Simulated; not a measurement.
## SiC (F-43m): Ag_Si, q = −1

Wanted: the geometry of Ag_Si at charge −1 in SiC (F-43m), and the states that it brings. We take a cell of 54 host atoms with 1 Si taken out and 1 Ag put in.

Main program and level: unnamed code; plane-wave PAW DFT, r2SCAN; relaxation and single points of a defect supercell at fixed charge in a uniform background.

## Step 1: Set-up

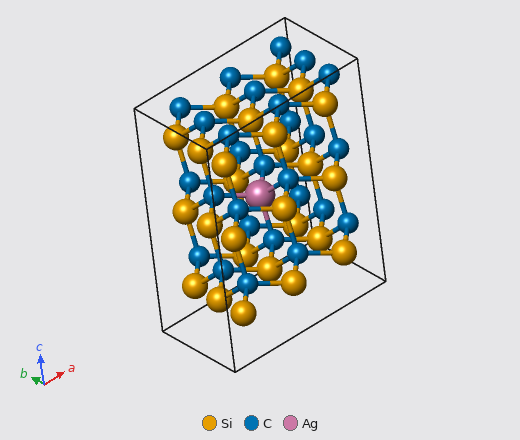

Start, viewed slightly off an axis; silicon orange, carbon blue, silver pink.

The cell holds 54 atoms: 26 Si, 27 C and 1 Ag. Its edges and angles: a = 9.242 Å, b = 9.242 Å, c = 9.242 Å, α = 60.0°, β = 60.0°, γ = 60.0°. It derives from SiC (space group F-43m). Nearest the centre at fractional (0.333, 0.667, 0.667): Ag35 at 0.00 Å, C30 at 1.89 Å, C34 at 1.89 Å, C36 at 1.89 Å, C18 at 1.89 Å, Si25 at 3.08 Å, Si23 at 3.08 Å, Si13 at 3.08 Å. The cell carries charge −1.

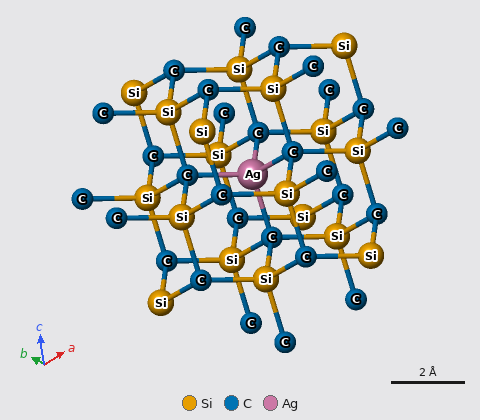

The atoms within 5 Å of the centre.

Screening for the image-charge correction: ε∞ = 7.06, ε0 = 10.43, computed on the host (DFPT, PBEsol, on the r2SCAN cell), and a cell off the functional's own equilibrium shifts the ionic part.

The cell's shortest repeat is 9.2 Å.

## Step 2: Relaxation, r2SCAN

Random displacements of about 0.05 Å break the site symmetry at the start, so that the relaxation can reach a distorted minimum if there is one. Forces are taken on a 2×2×2 shifted mesh. The cell holds 1 electron more than the neutral one, with a uniform background that keeps it neutral on the whole.

qm1.relax/input.yaml reads:

```yaml
crystal:
  lattice:
    - [0.0, 6.53488873, 6.53488873]
    - [6.53488873, 0.0, 6.53488873]
    - [6.53488873, 6.53488873, 0.0]
  atoms:
    - { symbol: Si, position: [0.0, 0.0, 0.0] }
    - { symbol: C, position: [0.08333333, 0.08333333, 0.08333333] }
    - { symbol: Si, position: [0.0, 0.0, 0.33333333] }
    - { symbol: C, position: [0.08333333, 0.08333333, 0.41666667] }
    - { symbol: Si, position: [0.0, 0.0, 0.66666667] }
    - { symbol: C, position: [0.08333333, 0.08333333, 0.75] }
    - { symbol: Si, position: [0.0, 0.33333333, 0.0] }
    - { symbol: C, position: [0.08333333, 0.41666667, 0.08333333] }
    - { symbol: Si, position: [0.0, 0.33333333, 0.33333333] }
    - { symbol: C, position: [0.08333333, 0.41666667, 0.41666667] }
    - { symbol: Si, position: [0.0, 0.33333333, 0.66666667] }
    - { symbol: C, position: [0.08333333, 0.41666667, 0.75] }
    - { symbol: Si, position: [0.0, 0.66666667, 0.0] }
    - { symbol: C, position: [0.08333333, 0.75, 0.08333333] }
    - { symbol: Si, position: [0.0, 0.66666667, 0.33333333] }
    - { symbol: C, position: [0.08333333, 0.75, 0.41666667] }
    - { symbol: Si, position: [0.0, 0.66666667, 0.66666667] }
    - { symbol: C, position: [0.08333333, 0.75, 0.75] }
    - { symbol: Si, position: [0.33333333, 0.0, 0.0] }
    - { symbol: C, position: [0.41666667, 0.08333333, 0.08333333] }
    - { symbol: Si, position: [0.33333333, 0.0, 0.33333333] }
    - { symbol: C, position: [0.41666667, 0.08333333, 0.41666667] }
    - { symbol: Si, position: [0.33333333, 0.0, 0.66666667] }
    - { symbol: C, position: [0.41666667, 0.08333333, 0.75] }
    - { symbol: Si, position: [0.33333333, 0.33333333, 0.0] }
    - { symbol: C, position: [0.41666667, 0.41666667, 0.08333333] }
    - { symbol: Si, position: [0.33333333, 0.33333333, 0.33333333] }
    - { symbol: C, position: [0.41666667, 0.41666667, 0.41666667] }
    - { symbol: Si, position: [0.33333333, 0.33333333, 0.66666667] }
    - { symbol: C, position: [0.41666667, 0.41666667, 0.75] }
    - { symbol: Si, position: [0.33333333, 0.66666667, 0.0] }
    - { symbol: C, position: [0.41666667, 0.75, 0.08333333] }
    - { symbol: Si, position: [0.33333333, 0.66666667, 0.33333333] }
    - { symbol: C, position: [0.41666667, 0.75, 0.41666667] }
    - { symbol: Ag, position: [0.33333333, 0.66666667, 0.66666667] }
    - { symbol: C, position: [0.41666667, 0.75, 0.75] }
    - { symbol: Si, position: [0.66666667, 0.0, 0.0] }
    - { symbol: C, position: [0.75, 0.08333333, 0.08333333] }
    - { symbol: Si, position: [0.66666667, 0.0, 0.33333333] }
    - { symbol: C, position: [0.75, 0.08333333, 0.41666667] }
    - { symbol: Si, position: [0.66666667, 0.0, 0.66666667] }
    - { symbol: C, position: [0.75, 0.08333333, 0.75] }
    - { symbol: Si, position: [0.66666667, 0.33333333, 0.0] }
    - { symbol: C, position: [0.75, 0.41666667, 0.08333333] }
    - { symbol: Si, position: [0.66666667, 0.33333333, 0.33333333] }
    - { symbol: C, position: [0.75, 0.41666667, 0.41666667] }
    - { symbol: Si, position: [0.66666667, 0.33333333, 0.66666667] }
    - { symbol: C, position: [0.75, 0.41666667, 0.75] }
    - { symbol: Si, position: [0.66666667, 0.66666667, 0.0] }
    - { symbol: C, position: [0.75, 0.75, 0.08333333] }
    - { symbol: Si, position: [0.66666667, 0.66666667, 0.33333333] }
    - { symbol: C, position: [0.75, 0.75, 0.41666667] }
    - { symbol: Si, position: [0.66666667, 0.66666667, 0.66666667] }
    - { symbol: C, position: [0.75, 0.75, 0.75] }
  host:
    repeats: [3, 3, 3]
    atoms:
      - { symbol: Si, position: [0.0, 0.0, 0.0] }
      - { symbol: C, position: [0.25, 0.25, 0.25] }
total_charge: -1
basis:
  ecutwfc: 500
  xc_grid: 2
hamiltonian:
  xc: r2scan
  pseudopotentials: { kind: paw, paw: { folder: soft_1 } }
kpoints:
  mp_grid: { grid: [2, 2, 2], shift: [0.5, 0.5, 0.5] }
scf:
  occupations: { method: fixed }
  max_iter: 60
output:
  forces: true
  charged_corrections:
    epsilon: 7.06
    static_epsilon: 10.43
    defect_position: [0.333333, 0.666667, 0.666667]
relax:
  f_tol: 0.02
  max_steps: 80
  random_displacement: { amplitude: 0.05, seed: 1652 }
checkpoint:
  write: "../qm1.relax.run"
  compress: false
  write_wavefunctions: true
  write_every: 100000
```

On the command line:

```console
$ dft run input.yaml --threads 4 --pin off --max-ram 7536MiB --backend cpu --events-out ev --progress --plain --runs-dir out
```

Numbers of over 12 decimals in the logs are rounded to 6 here.

Output:

```text
[... repeated set-up lines and file paths are left out, and long positions are rounded to six places ...]
Engine: dft, aarch64-unknown-linux-gnu
Pseudopotentials: kind: paw
Pseudopotential: Si, paw, valence charge 4, recommended cutoff 500 eV (meta_gga), soft_1/Si.paw
Pseudopotential: C, paw, valence charge 4, recommended cutoff 500 eV (meta_gga), soft_1/C.paw
Pseudopotential: Ag, paw, valence charge 19, recommended cutoff 500 eV (meta_gga), soft_1/Ag.paw
Functional definition: r2SCAN
  parameter k0 = 0.174
  parameter k1 = 0.065
  parameter a1 = 4.9479
  exchange = r2scan_x(k0 = k0, k1 = k1, a1 = a1)
  correlation = r2scan_c
Crystal: 54 atoms, lattice volume = 558.142 Å³
Basis set: ecut = 500 eV, 14163 PW (Γ), exchange–correlation on 144×144×144 points (8 copies of the dense FFT grid, shifted against one another)
Bands: 170, of which v1, the nominal top of the filled ones, is band 116 counted from 1 (115 counted from 0)
Symmetry: 1 space group operations
k-points: 4 of 8 (time reversal used)
Non-local potential: Si, projectors of the file, l = 0: 2, l = 1: 2, l = 2: 1
Non-local potential: C, projectors of the file, l = 0: 2, l = 1: 2, l = 2: 1
Non-local potential: Ag, projectors of the file, l = 0: 3, l = 1: 2, l = 2: 2, l = 3: 1
PAW form: soft (Blöchl's): semilocal exchange-correlation on the pseudo side does not see the compensation charge
PAW frozen core: Si, regenerated for the run's functional (the file was generated under x = pbe(κ = 0.804, μ = 0.219515), c = pbe(β = 0.066725))
PAW frozen core: C, regenerated for the run's functional (the file was generated under x = pbe(κ = 0.804, μ = 0.219515), c = pbe(β = 0.066725))
PAW frozen core: Ag, regenerated for the run's functional (the file was generated under x = pbe(κ = 0.804, μ = 0.219515), c = pbe(β = 0.066725))
PAW one-centre angular grid: Si, 302 points (default); XC on 160 Gauss nodes
PAW one-centre angular grid: C, 302 points (default); XC on 219 of its mesh's 2255 points in the sphere
PAW one-centre angular grid: Ag, 590 points (default); XC on 160 Gauss nodes
Initial density: superposition of atomic densities (chi_scale 0.1, normalization cell, long waves kept (reshape's long-wave potential 0.09 eV rms))
Initial wavefunctions: pseudopotential atomic-orbital guess
Functional: x = r2scan, c = r2scan; τ floored in thin density (d = 2e-4 eV/Å³)
SCF iter   1: F=—  HF=-31038.663168 eV  |F-HF|=—  |Δ(HF+E_count)|=         —  Δρ=1.36e-1  dr2=1.27e2  dr2_τ=1.42e1  ethr=3.10e-3  ⟨swp⟩=5.0  Hψ=2343  notcnv=0  defer=206
preconditioner: auto → Resta (q_TF=auto, 2.357 Å⁻¹)  ε∞=4.1  [insulator: Δε(μ)=0.022 eV  Ē_g=13.382 eV  n_scr=136 (ndim 8)  ℏωp=23.5 eV  f_vac=0.000  ε∞_Penn≈4.1]
SCF iter   2: F=—  HF=-31008.843996 eV  |F-HF|=—  |Δ(HF+E_count)|=    2.98e1  Δρ=5.31e-2  dr2=1.52e1  dr2_τ=1.69e0  ethr=3.10e-3  ⟨swp⟩=3.2  Hψ=1541  notcnv=0  defer=200
SCF iter   3: F=—  HF=-31009.328120 eV  |F-HF|=—  |Δ(HF+E_count)|=   4.84e-1  Δρ=2.95e-2  dr2=5.07e0  dr2_τ=3.17e-1  ethr=3.10e-3  ⟨swp⟩=3.0  Hψ=1201  notcnv=0  defer=206
SCF iter   4: F=—  HF=-31009.078626 eV  |F-HF|=—  |Δ(HF+E_count)|=   2.49e-1  Δρ=1.38e-2  dr2=9.53e-1  dr2_τ=6.12e-2  ethr=2.19e-3  ⟨swp⟩=2.8  Hψ=1185  notcnv=0  defer=206
SCF iter   5: F=—  HF=-31009.234180 eV  |F-HF|=—  |Δ(HF+E_count)|=   1.56e-1  Δρ=9.82e-3  dr2=8.56e-1  dr2_τ=5.37e-2  ethr=4.11e-4  ⟨swp⟩=3.5  Hψ=841  notcnv=0  defer=208
SCF iter   6: F=—  HF=-31009.137655 eV  |F-HF|=—  |Δ(HF+E_count)|=   9.65e-2  Δρ=3.49e-3  dr2=8.69e-2  dr2_τ=3.34e-3  ethr=3.69e-4  ⟨swp⟩=3.0  Hψ=785  notcnv=0  defer=208
SCF iter   7: F=—  HF=-31009.137768 eV  |F-HF|=—  |Δ(HF+E_count)|=   1.13e-4  Δρ=2.98e-3  dr2=7.46e-2  dr2_τ=3.54e-3  ethr=3.75e-5  ⟨swp⟩=2.5  Hψ=774  notcnv=0  defer=208
SCF iter   8: F=—  HF=-31009.134806 eV  |F-HF|=—  |Δ(HF+E_count)|=   2.96e-3  Δρ=1.70e-3  dr2=2.32e-2  dr2_τ=4.98e-4  ethr=3.21e-5  ⟨swp⟩=2.0  Hψ=493  notcnv=0  defer=208
SCF iter   9: F=—  HF=-31009.134677 eV  |F-HF|=—  |Δ(HF+E_count)|=   1.29e-4  Δρ=9.52e-4  dr2=7.46e-3  dr2_τ=4.78e-4  ethr=9.99e-6  ⟨swp⟩=2.0  Hψ=562  notcnv=0  defer=208
SCF iter  10: F=—  HF=-31009.134259 eV  |F-HF|=—  |Δ(HF+E_count)|=   4.18e-4  Δρ=6.41e-4  dr2=3.39e-3  dr2_τ=5.08e-5  ethr=3.22e-6  ⟨swp⟩=1.0  Hψ=489  notcnv=0  defer=191
SCF iter  11: F=—  HF=-31009.134464 eV  |F-HF|=—  |Δ(HF+E_count)|=   2.04e-4  Δρ=1.06e-3  dr2=9.64e-3  dr2_τ=3.82e-4  ethr=1.46e-6  ⟨swp⟩=1.2  Hψ=490  notcnv=0  defer=196  recentre
SCF iter  12: F=—  HF=-31009.134240 eV  |F-HF|=—  |Δ(HF+E_count)|=   2.24e-4  Δρ=1.86e-4  dr2=2.79e-4  dr2_τ=3.26e-6  ethr=1.46e-6  ⟨swp⟩=1.0  Hψ=489  notcnv=0  defer=193
SCF iter  13: F=—  HF=-31009.134243 eV  |F-HF|=—  |Δ(HF+E_count)|=   2.81e-6  Δρ=7.63e-5  dr2=4.90e-5  dr2_τ=1.28e-6  ethr=1.20e-7  ⟨swp⟩=1.8  Hψ=503  notcnv=0  defer=200
SCF iter  14: F=-31009.134240 eV  HF=-31009.134241 eV  |F-HF|=4.22e-7  |Δ(HF+E_count)|=   1.99e-6  Δρ=1.22e-5  dr2=9.83e-7  dr2_τ=6.21e-8  ethr=4.31e-9  ⟨swp⟩=4.0  Hψ=2099  notcnv=0
SCF 1 converged in 14 iterations: F = -31009.134240 eV  dr2 = 9.83e-7
  greatest PAW one-centre occupation: 1.005 electrons in one spin orbital (limit 2), on the Ag atom at site 34 (counted from 0), in its partial waves of l = 0
relax step   1: F+E_penalty+E_count = -31009.13424015 eV  Δ(F+E_penalty+E_count) = +0.000e0 eV  max|allowed force component| = 5.569e0 eV/Å  Δτ_max = 0.0000 Å  (14 SCF iters, dr2 threshold 1.00e-5 eV, accepted)
[... the SCF cycles and remarks between the steps are left out from here to the last step ...]
relax step   2: F+E_penalty+E_count = -31012.42606386 eV  Δ(F+E_penalty+E_count) = -3.292e0 eV  max|allowed force component| = 2.342e0 eV/Å  Δτ_max = 0.1608 Å  (8 SCF iters, dr2 threshold 1.00e-4 eV, accepted)
relax step   3: F+E_penalty+E_count = -31013.17557916 eV  Δ(F+E_penalty+E_count) = -7.495e-1 eV  max|allowed force component| = 4.639e-1 eV/Å  Δτ_max = 0.1058 Å  (9 SCF iters, dr2 threshold 1.00e-4 eV, accepted)
relax step   4: F+E_penalty+E_count = -31013.17601042 eV  Δ(F+E_penalty+E_count) = -4.313e-4 eV  max|allowed force component| = 3.920e-1 eV/Å  Δτ_max = 0.0605 Å  (12 SCF iters, dr2 threshold 1.35e-5 eV, accepted)
relax step   5: F+E_penalty+E_count = -31013.20779579 eV  Δ(F+E_penalty+E_count) = -3.179e-2 eV  max|allowed force component| = 3.028e-2 eV/Å  Δτ_max = 0.0229 Å  (8 SCF iters, dr2 threshold 9.61e-6 eV, accepted)
relax step   6: F+E_penalty+E_count = -31013.20809227 eV  Δ(F+E_penalty+E_count) = -2.965e-4 eV  max|allowed force component| = 1.820e-2 eV/Å  Δτ_max = 0.0022 Å  (8 SCF iters, accepted)
relax step   7: F+E_penalty+E_count = -31013.20817611 eV  Δ(F+E_penalty+E_count) = -8.384e-5 eV  max|allowed force component| = 7.474e-3 eV/Å  Δτ_max = 0.0017 Å  (8 SCF iters, accepted)
SCF iter   1: F=—  HF=-31013.208478 eV  |F-HF|=—  |Δ(HF+E_count)|=         —  Δρ=2.87e-4  dr2=8.05e-4  dr2_τ=6.67e-5  ethr=3.47e-6  ⟨swp⟩=4.0  Hψ=892  notcnv=0  defer=208
SCF iter   2: F=—  HF=-31013.208655 eV  |F-HF|=—  |Δ(HF+E_count)|=   1.78e-4  Δρ=6.28e-4  dr2=4.42e-3  dr2_τ=2.10e-4  ethr=3.47e-7  ⟨swp⟩=2.5  Hψ=982  notcnv=0  defer=191
SCF iter   3: F=—  HF=-31013.208433 eV  |F-HF|=—  |Δ(HF+E_count)|=   2.22e-4  Δρ=8.87e-5  dr2=7.70e-5  dr2_τ=4.81e-6  ethr=3.47e-7  ⟨swp⟩=2.2  Hψ=729  notcnv=0  defer=191
SCF iter   4: F=—  HF=-31013.208197 eV  |F-HF|=—  |Δ(HF+E_count)|=   2.36e-4  Δρ=2.95e-5  dr2=5.22e-6  dr2_τ=3.94e-7  ethr=3.32e-8  ⟨swp⟩=2.0  Hψ=690  notcnv=0  defer=191
SCF iter   5: F=—  HF=-31013.208197 eV  |F-HF|=—  |Δ(HF+E_count)|=   2.53e-7  Δρ=2.09e-5  dr2=4.50e-6  dr2_τ=3.08e-7  ethr=2.25e-9  ⟨swp⟩=2.0  Hψ=855  notcnv=0  defer=191
SCF iter   6: F=—  HF=-31013.208197 eV  |F-HF|=—  |Δ(HF+E_count)|=   3.00e-7  Δρ=6.97e-6  dr2=3.80e-7  dr2_τ=1.56e-8  ethr=1.94e-9  ⟨swp⟩=2.0  Hψ=496  notcnv=0  defer=191
SCF iter   7: F=—  HF=-31013.208197 eV  |F-HF|=—  |Δ(HF+E_count)|=   1.31e-8  Δρ=3.47e-6  dr2=1.01e-7  dr2_τ=3.92e-9  ethr=4.31e-11  ⟨swp⟩=5.0  Hψ=2071  notcnv=0
SCF iter   8: F=-31013.208197 eV  HF=-31013.208197 eV  |F-HF|=9.82e-10  |Δ(HF+E_count)|=  6.26e-10  Δρ=7.33e-7  dr2=3.23e-9  dr2_τ=1.46e-10  ethr=4.31e-11  ⟨swp⟩=4.0  Hψ=1599  notcnv=0
SCF 8 converged in 8 iterations: F = -31013.208197 eV  dr2 = 3.23e-9
relax step   8: F+E_penalty+E_count = -31013.20819674 eV  Δ(F+E_penalty+E_count) = -2.064e-5 eV  max|allowed force component| = 3.362e-3 eV/Å  Δτ_max = 0.0010 Å  (8 SCF iters, accepted)
NSCF: frozen V_eff on 4 k-points
the band table was solved once a step of the walk had ended and its energy, with any forces and stress, was formed, with the checks that follow a solve (3918 applications of the Hamiltonian). They found nothing against the state; [...]
iter 1 solved again at ethr=1.37e-12 eV; its pass at ethr=3.10e-3 eV (dr2=3.18e-9 eV) is discarded
SCF iter   1: F=—  HF=-31013.208197 eV  |F-HF|=—  |Δ(HF+E_count)|=         —  Δρ=7.33e-7  dr2=3.21e-9  dr2_τ=1.46e-10  ethr=1.37e-12  ⟨swp⟩=2.0  Hψ=2274  notcnv=0
SCF iter   2: F=-31013.208197 eV  HF=-31013.208197 eV  |F-HF|=8.12e-9  |Δ(HF+E_count)|=  9.28e-10  Δρ=1.05e-6  dr2=1.09e-8  dr2_τ=5.01e-10  ethr=1.37e-12  ⟨swp⟩=3.0  Hψ=1419  notcnv=0
SCF 9 converged in 2 iterations: F = -31013.208197 eV  dr2 = 1.09e-8
NSCF: frozen V_eff on 4 k-points
the band table was solved once a step of the walk had ended and its energy, with any forces and stress, was formed, with the checks that follow a solve (2507 applications of the Hamiltonian). They found nothing against the state; [...]
SCF converged after 2 iterations
Free energy (F): -31013.208197 eV
Harris-Foulkes:  -31013.208197 eV  (|F-HF|=8.12e-9)
Internal energy: -31013.208197 eV  (E = F + TS)
E sigma→0 (E₀):  -31013.208197 eV
Fermi energy:    10.926503 eV
--- Per-component energies (eV) ---
  E_band       = 350.611436
  E_kinetic    = 4062.255859
  E_local      = -6511.877928  (includes V_loc(G=0)·N_el)
  E_nonlocal   = 1205.973613
  E_hartree    = 2785.767458
  E_xc         = -2850.184981
  E_vxc        = -3371.116366  (∫ρ·V_xc dr)
  E_paw        = -20196.245227  (= ΣΔE_a)
  E_vpaw       = -769.480923  (= ΣTr[D̂ρ^β])
  E_aug_tail   = 0.000531  (compensation charges beyond the density's cutoff)
  E_vtau       = 163.321350  (kinetic-family band-sum trace: ∫τ·v_τ [+ j·A + Jᵃ·Aᵃ] dr)
  E_ewald      = -9505.732060
  E_core_change = -3.165461  (= ΣΔE_core)
  E_smearing   = -0.000000  (= −TS)
  E_closure    = -0.000000  (closes the sum)
  E_deformation_potential = -18.312520  (in the stress; not in F)
  Σ components = -31013.208197   (vs F -31013.208197, Δ=0.00e0)
--- Forces (eV/Å), atoms counted from 1 ---
  atom   1  Si    -0.00029494     0.00021619    -0.00013364
  atom   2  C     -0.00044565     0.00020092     0.00014680
  [... 2 atoms left out ...]
  atom   5  Si     0.00009244    -0.00053404     0.00071931
  [... 7 atoms left out ...]
  atom  13  Si     0.00025457     0.00063834    -0.00083729
  [... 4 atoms left out ...]
  atom  18  C     -0.00244952     0.00083364    -0.00065040
  [... 4 atoms left out ...]
  atom  23  Si    -0.00032047    -0.00177694    -0.00019704
  [... 6 atoms left out ...]
  atom  30  C      0.00207699     0.00335731    -0.00122460
  atom  31  Si    -0.00034584    -0.00047212    -0.00055801
  [... 2 atoms left out ...]
  atom  34  C      0.00149450     0.00037043    -0.00062973
  atom  35  Ag     0.00119959    -0.00332937     0.00158547
  atom  36  C     -0.00157648     0.00298751    -0.00064723
  [... 16 atoms left out ...]
  atom  53  Si    -0.00004862    -0.00063304    -0.00039013
  [... 1 atom left out ...]
  max |Σ_I F_I| component: 3.70e-3 eV/Å
--- Charged-cell corrections in eV (Makov–Payne, q = -1.000 e, ε = 10.430) ---
  F (periodic)     = -31013.208197  (uncorrected; the corrections below are reported, never added to it)
  E_corr1          = +0.242156  (monopole, q²α_M/2εL)
  F Makov-Payne    = -31012.966041  (F + E_corr1; no measured alignment; for a localised charge, not one spread in a band: unchecked)
  no potential alignment in this run, which stands beside a crystal: run the host's input off dft write-host-input, and read the two finished runs by dft place-levels (neither reads a slab, a wire or a sheet, whose cell leaves a vacuum)
--- Band table (eV) ---
  k-point 0: bands = ["-84.2919", "-46.9353", "-46.9080", "-46.7925", [... 162 left out ...] "18.6157", "18.6344", "18.6472", "18.7329"]
  k-point 1: bands = ["-84.2919", "-46.9353", "-46.9080", "-46.7925", [... 162 left out ...] "18.3185", "18.3218", "18.4944", "18.5188"]
  [... further k-points left out ...]
--- Relaxed structure (8 steps of the walk, 8 accepted, 0 SCFs on fresh bases) ---
  F+E_penalty+E_count = -31013.20819674 eV   max|allowed force component| = 3.362e-3 eV/Å
  atoms:
    - { symbol: Si, position: [-0.000118, 0.000710, 0.000395] }
    - { symbol: C, position: [0.083438, 0.084423, 0.083516] }
    [... 2 atoms left out ...]
    - { symbol: Si, position: [-0.000975, 0.002333, 0.667418] }
    [... 7 atoms left out ...]
    - { symbol: Si, position: [-0.000203, 0.669095, 6.672818683567394e-5] }
    [... 4 atoms left out ...]
    - { symbol: C, position: [0.052937, 0.763702, 0.759471] }
    [... 4 atoms left out ...]
    - { symbol: Si, position: [0.333534, -0.001375, 0.669951] }
    [... 6 atoms left out ...]
    - { symbol: C, position: [0.429699, 0.386402, 0.757060] }
    - { symbol: Si, position: [0.333678, 0.668926, 0.000215] }
    [... 2 atoms left out ...]
    - { symbol: C, position: [0.426053, 0.757515, 0.385533] }
    - { symbol: Ag, position: [0.333998, 0.667193, 0.666215] }
    - { symbol: C, position: [0.423489, 0.760252, 0.763715] }
    [... 16 atoms left out ...]
    - { symbol: Si, position: [0.663330, 0.668482, 0.669899] }
    [... 1 atom left out ...]
```

Elapsed: 3.2 min, on 4 threads of Arm Neoverse V2, shared host; peak memory 2.9 GiB; 12 min of CPU time.

[end of part 1 of 2]

[Logs are printed without paths, hosts, clocks, repeated set-up lines and the standing remarks that a program may print on its own settings, such as how far it seeks lower states.]

[Hosts, paths, dates, database ids (printed as entryN), source tags and the programs' standing remarks are cut or masked in the printed files.]

[A defect's name tells the site on which it was built; relaxed atoms can leave that site.]

[For some hosts the program warned that the k-mesh of the response run may be too coarse for force constants and the static dielectric constant; such warnings are not shown here.]
